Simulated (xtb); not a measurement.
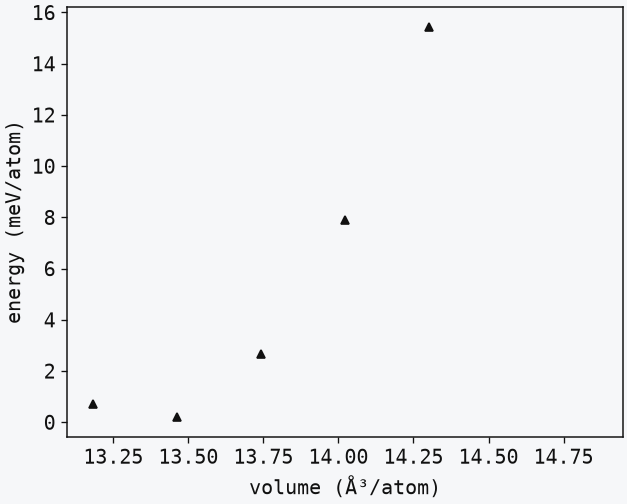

The figure shows the energy against volume for NiS, space group R3m (No. 160).

Starting cell:
```xyz
6
Lattice="4.8095 2.7768 1.0500 -4.8095 2.7768 1.0500 0.0000 -5.5535 1.0500" Properties=species:S:1:pos:R:3 pbc="T T T"
Ni    1.2670    0.7315    0.2772
Ni    0.0000   -1.4630    0.2772
Ni   -1.2670    0.7315    0.2772
S    -1.6218   -0.9363    1.9416
S     0.0000    1.8727    1.9416
S     1.6218   -0.9363    1.9416
```

How it was computed, with xtb 6.7.1: interatomic potential or force field; energies at scaled volumes of the given cell, shape and fractions fixed, counted from the fit's minimum, third-order Birch-Murnaghan fit.

method GFN-FF; potentials GFN FF.

The points at volume 14.58 Å³/atom and 14.86 Å³/atom are left out of the plot. What values does the calculation give there?

| volume (Å³/atom) | energy (meV/atom) |
| --- | --- |
| 14.58 | 25.21 |
| 14.86 | 36.87 |

Limits of the calculation: periodic GFN-FF energy per atom depends on the supercell; shape and atomic fractions are frozen while scaling, which makes layered, chain and framework solids too stiff.

The xtb run behind this took 0.44 s on one thread of Arm Neoverse N1. Launch command: `xtb POSCAR --gfnff --grad`. The host was shared, so the time is rough.
